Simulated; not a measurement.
# B_i (6-fold void) (+2) in a 54-atom cell of BP (F-43m), part 2 of 2

One charge state (+2) of a self-interstitial in BP (F-43m), run in a cell of 54 host atoms with 1 B put in.

Plane-wave PAW DFT, r2SCAN; relaxation and single points of a defect supercell at fixed charge in a uniform background.

So far: The starting structure; Relaxation, r2SCAN.

## (3) Levels and charges at this geometry

Level of this step: plane-wave PAW DFT, r2SCAN; single point of a charged defect supercell on the structure relaxed with r2SCAN; PAW set soft_1.

This run also reports how far each state near the gap is spread, and the spin density at the nuclei.

qp2_M1.point/input.yaml reads:

```yaml
crystal:
  checkpoint: "../qp2_M1.relax.run"
  host: checkpoint
total_charge: 2
basis:
  ecutwfc: 500
  xc_grid: 2
hamiltonian:
  xc: r2scan
  pseudopotentials: { kind: paw, paw: { folder: soft_1 } }
kpoints:
  mp_grid: { grid: [2, 2, 2], shift: [0.5, 0.5, 0.5] }
magnetization:
  spin_polarized: true
  initial_magnetization: 1
  spin_locking: { lock_magnetization: hard }
scf:
  occupations: { method: fixed }
  max_iter: 80
output:
  forces: true
  eigenvalues: true
  charged_corrections:
    epsilon: 9.31
    static_epsilon: 9.42
    defect_position: [0.791667, 0.125, 0.291667]
  eigenstates: { localisation: true }
  populations: true
  efg: {}
checkpoint:
  read: "../qp2_M1.relax.run"
  write: "../qp2_M1.point.run"
  compress: false
  write_wavefunctions: false
  write_every: 100000
```

Command:

```console
$ dft run input.yaml --threads 4 --pin off --max-ram 7536MiB --backend cpu --events-out ev --progress --plain --runs-dir out
```

Numbers of over 12 decimals in the logs are rounded to 6 here.

Output:

```text
[...]
crystal.checkpoint: the structure is that of <dir>, a `relax` run, at its step 6: its result, under r2scan at a charge of 2 e; 55 atoms read, 0 with a starting moment; crystal.structure_sha256 for this input is
[...]
Crystal: 55 atoms, lattice volume = 630.129 Å³
Basis set: ecut = 500 eV, 16049 PW (Γ), exchange–correlation on 144×144×144 points (8 copies of the dense FFT grid, shifted against one another)
Bands: 164, of which v1, the nominal top of the filled ones, is band 109 counted from 1 (108 counted from 0)
Symmetry: 1 space group operations
[...]
k-points: 4 of 8 (time reversal used)
[...]
Stability of the state it starts from, as read at its close in the collinear treatment: not read, because the mixer in use, unlike msr1, does not test its closes by its own steps (another_mixer); its run was given moments
Starting moments: Σ|m| = 1 μB on 55 of 55 sites; this step starts from the density that it was given
[...]
SCF iter   1: F=—  HF=-24920.829574 eV  |F-HF|=—  |Δ(HF+E_count)|=         —  Δρ=9.21e-7 (↑9.21e-7 ↓8.92e-7)  dr2=1.49e-8  dr2_τ=9.66e-11  dr2_m=3.07e-11  M=1.000 μB ∫|m|=1.179 μB  β_m=1.20  ethr=2.18e-11  ⟨swp⟩=4.0  Hψ=3064  notcnv=0
[...]
SCF iter   2: F=-24920.829574 eV  HF=-24920.829574 eV  |F-HF|=5.92e-9  |Δ(HF+E_count)|=   4.32e-9  Δρ=7.05e-7 (↑7.05e-7 ↓6.91e-7)  dr2=8.88e-9  dr2_τ=5.47e-11  dr2_m=5.47e-12  M=1.000 μB ∫|m|=1.179 μB  ethr=6.87e-12  ⟨swp⟩=2.5  Hψ=2215  notcnv=0
SCF 1 converged in 2 iterations: F = -24920.829574 eV  dr2 = 8.88e-9
[...]
this state was not tested for a lower state beside it, because the mixer in use, unlike msr1, does not test its closes by its own steps (another_mixer; see scf.mixing.algorithm and scf.lower_state_search)
SCF converged after 2 iterations
Magnetization: 1.0000 μB (109.0000 up, 108.0000 down)
Absolute magnetization: 1.1822 μB (∫|ρ↑−ρ↓|, with the PAW one-centre terms)
[...]
Per-site moments (μB) at R_I (Å): [(0.010014, 0.798174), (-0.000672941, 0.806759), (0.00153647, 0.761994), [... 52 left out ...]
Free energy (F): -24920.829574 eV
[...]
Internal energy: -24920.829574 eV  (E = F + TS)
E sigma→0 (E₀):  -24920.829574 eV
Fermi energy:    9.237341 (↑ 9.237341, ↓ 9.129581) eV
[...]
--- Forces (eV/Å), atoms counted from 1 ---
  atom   1  B     -0.00242279    -0.00390376     0.00436219
  atom   2  P     -0.00796550     0.00318393     0.00066893
  atom   3  B      0.00751888     0.00997509    -0.00920868
  [... 16 atoms left out ...]
  atom  20  P     -0.00166264    -0.01286784    -0.00449844
  [... 13 atoms left out ...]
  atom  34  P      0.00370645     0.00762631    -0.00510602
  [... 3 atoms left out ...]
  atom  38  P     -0.00068456    -0.00688759     0.01205270
  atom  39  B     -0.00168589     0.00605183    -0.00400195
  [... 2 atoms left out ...]
  atom  42  P      0.00583961     0.00466069    -0.00390644
  [... 2 atoms left out ...]
  atom  45  B      0.01326544     0.00329061    -0.00831003
  [... 4 atoms left out ...]
  atom  50  P     -0.01042595     0.00144406    -0.00949629
  [... 1 atom left out ...]
  atom  52  P      0.00239464     0.00300820    -0.00701629
  [... 2 atoms left out ...]
  atom  55  B      0.00016373     0.00117408     0.00686787
  max |Σ_I F_I| component: 2.85e-3 eV/Å
--- PAW observables at the nuclei: V_zz in 10²¹ V/m², potentials from the cell's mean, atoms counted from 1 ---
  [... 4 lines on atoms farther from the defect left out ...]
  atom   3  B  V_zz =    -0.733955   η = 0.3067   by run symmetry: allowed
            electrostatic potential = -324.939488 V   contact ρ = 485.009841 e/Å³   contact ρ_s (e/Å³): all electrons -0.040526, valence -0.035326
  [... 32 lines on atoms farther from the defect left out ...]
  atom  20  P  V_zz =    -6.383415   η = 0.2826   by run symmetry: allowed
[...]
atom  34  P  V_zz =    +2.204890   η = 0.4118   by run symmetry: allowed
[...]
atom  38  P  V_zz =    -6.296836   η = 0.3154   by run symmetry: allowed
[...]
atom  39  B  V_zz =    -0.696424   η = 0.2046   by run symmetry: allowed
[...]
atom  42  P  V_zz =    -0.858555   η = 0.2523   by run symmetry: allowed
[...]
atom  45  B  V_zz =    -0.733444   η = 0.3077   by run symmetry: allowed
[...]
atom  50  P  V_zz =    -6.390730   η = 0.2798   by run symmetry: allowed
[...]
atom  52  P  V_zz =    +2.265064   η = 0.2493   by run symmetry: allowed
[...]
atom  55  B  V_zz =    -1.294214   η = 0.0627   by run symmetry: allowed
[...]
--- Charged-cell corrections in eV (Makov–Payne, q = +2.000 e, ε = 9.310 of the electrons, 9.420 with the ions) ---
[...]
E_corr1          = +1.042146  (monopole, q²α_M/2εL)
  F Makov-Payne    = n/a  (the rows are of the electrons' constant alone; dft place-levels tells what screens the charge)
[...]
--- Band table (eV; the first three rows and the last of 8) ---
[...]
[... further k-points left out ...]
--- Löwdin populations: 55 sites ---
  site symbol       q [e]    m [muB]
     0      B      3.6316     0.0161
     1      P      4.2679    -0.0015
     2      B      3.4979     0.0024
  [... 16 atoms left out ...]
    19      P      4.1322     0.0030
  [... 13 atoms left out ...]
    33      P      4.2593     0.0343
  [... 3 atoms left out ...]
    37      P      4.1346     0.0019
    38      B      3.5010     0.0012
  [... 2 atoms left out ...]
    41      P      4.2639     0.0048
  [... 2 atoms left out ...]
    44      B      3.4979     0.0023
  [... 4 atoms left out ...]
    49      P      4.1323     0.0029
  [... 1 atom left out ...]
    51      P      4.2583     0.0351
  [... 2 atoms left out ...]
    54      B      3.1247     0.6326
  spilling = 0.008577 (of n_electrons = 217.000000)
```

It took 64 s on 4 threads of Intel Xeon Platinum 8259CL at 2.50GHz (Skylake/Cascade Lake), shared host; peak memory 3 GiB.

States next to the filling edge at the first k-point, on the run's own zero (eigenstates.tsv). The participation number counts the atoms that a state is spread over, of 55; bands count from 0.

```
spin  band  energy (eV)  occupation  participation  largest share on  share
down   102        7.833        1.00           46.0               B13   0.03
down   103        8.122        1.00           53.1               P10   0.03
down   104        8.157        1.00           50.7               B35   0.03
down   105        8.347        1.00           51.5               B31   0.03
down   106        9.045        1.00           52.3               B35   0.03
down   107        9.130        1.00           52.0               B35   0.03
down   108        9.830        0.00           10.4               B55   0.28
down   109       10.299        0.00           18.1               B55   0.16
down   110       10.865        0.00           32.2               P50   0.07
down   111       10.914        0.00           38.4               P38   0.08
down   112       11.343        0.00           50.0               P14   0.03
  up   103        8.057        1.00           49.2               B55   0.05
  up   104        8.148        1.00           50.7               B35   0.03
  up   105        8.328        1.00           52.1               B31   0.03
  up   106        8.535        1.00           12.6               B55   0.26
  up   107        9.119        1.00           52.1               B55   0.03
  up   108        9.121        1.00           52.2               B25   0.03
  up   109        9.915        0.00           16.3               B55   0.17
  up   110       10.821        0.00           30.3               P50   0.08
  up   111       10.886        0.00           37.6               P38   0.09
  up   112       11.313        0.00           50.2               P14   0.03
  up   113       11.420        0.00           47.6               P20   0.04
```

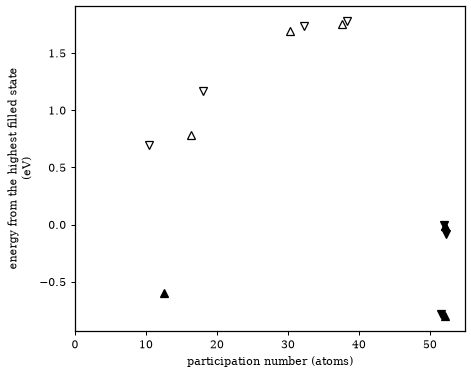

States next to the filling edge at the first k-point: energy against spread. Filled marks are occupied, open marks empty; triangles up and down are the spins.

Under r2SCAN at the first k-point of a 2×2×2 shifted mesh, the highest filled state is spin down, spread over 52 of 55 atoms, and the lowest empty one, 0.70 eV above it, is spin down, spread over 10 of 55 atoms.

Valence electrons by atom (Löwdin), nearest atoms first, with the excess over far atoms of the same element, which can also hold differences between inequivalent host sites (the log counts sites from 0):

```
atom  distance from the centre (Å)  electrons  excess
 B55                          0.15      3.125  -0.489
 B39                          1.87      3.501  -0.112
  B3                          1.87      3.498  -0.116
 B45                          1.88      3.498  -0.116
 P50                          1.96      4.132  -0.133
 P20                          1.96      4.132  -0.133
 P38                          1.97      4.135  -0.131
 P42                          2.96      4.264  -0.002
```

The largest moments in the atoms' spheres: B55 0.28, P22 0.02, P52 0.02, P34 0.02, B1 0.01, B43 0.01 μB.

Isotropic hyperfine couplings from the contact spin densities (Fermi contact term with core polarisation, no dipolar part), the largest:

```
atom  isotope  distance from the centre (Å)  contact spin density (e/Å³)  A (MHz)
 B55      11B                          0.15                        0.728    154.7
 P22      31P                          2.99                        0.422    113.4
 P52      31P                          2.99                        0.422    113.3
 P34      31P                          2.98                        0.416    111.7
 P42      31P                          2.96                        0.363     97.4
 P26      31P                          3.72                        0.130     34.9
 P14      31P                          3.72                        0.129     34.7
 P32      31P                          3.72                        0.125     33.4
 B41      11B                          2.99                        0.135     28.7
  P4      31P                          4.37                       0.0919     24.7
```

From the caveats of place-levels on the r2SCAN run of this state at a 2×2×2 shifted mesh, each cut to its opening words:

- charge +2 (1 μB): it parts from the run at its places by a charge that spreads by about 1.6 Å along one vector (1.4 Å or more is wide), by its potential at epsilon 9.31, taken [...]
- charge +2 (1 μB): its alignment with the host at atomic sites is doubtful: the mean over the far sites moves by -0.1437 eV from their farther parts to their nearer, more than [...]
- charge +2 (1 μB): flagged: stability check not made

## (4) Outcome

| Item | Value |
| --- | --- |
| charge | +2 |
| total moment | 1.00 μB, locked in the input |
| energy gained in the first finished relaxation of this state as set up | 2.21 eV, from the start as set up |
| largest displacement from the places given at the start | 0.15 Å |
| neighbours of B55 | B 1.85, B 1.85, B 1.85, P 2.00, P 2.00, P 2.00 Å |
| highest filled state at the first k-point | spin down, spread over 52 of 55 atoms |
| lowest empty state at the first k-point | 0.70 eV above it, spin down, spread over 10 of 55 atoms |

At charge +2 the cell relaxes by 2.21 eV from its start (a figure that depends in part on that start) in its first finished relaxation; after the last one (r2SCAN) atoms stand up to 0.15 Å from the places given at the start; at the first k-point the highest filled state is spread over 52 of 55 atoms and the lowest empty one lies 0.70 eV above it. place-levels (r2SCAN) holds charge +2 at 1 μB, and puts (+3/+2) at 0.00 eV (with band filling) (no change of the lowest state) and (+2/+1) at -0.28 eV (no change of the lowest state) above the valence top, with a gap of 1.41 eV. The energy fell by 2.214 eV from the randomly displaced start; against the sites as typed, B55 ends farthest off, by 0.15 Å, once the mean shift is taken out. Against a neutral run at the same places, place-levels reads the difference in charge as wide (1.65 Å where it is widest against the cell, wide from 1.36 Å); the carrier so read can be that of either run. Keep in mind: r2SCAN makes the gap too small and tends to spread out bound carriers.

[Logs are printed without paths, hosts, clocks, repeated set-up lines and the standing remarks that a program may print on its own settings, such as how far it seeks lower states.]

[Hosts, paths, dates, database ids (printed as entryN), source tags and the programs' standing remarks are cut or masked in the printed files.]

[A defect's name tells the site on which it was built; relaxed atoms can leave that site.]

[For some hosts the program warned that the k-mesh of the response run may be too coarse for force constants and the static dielectric constant; such warnings are not shown here.]
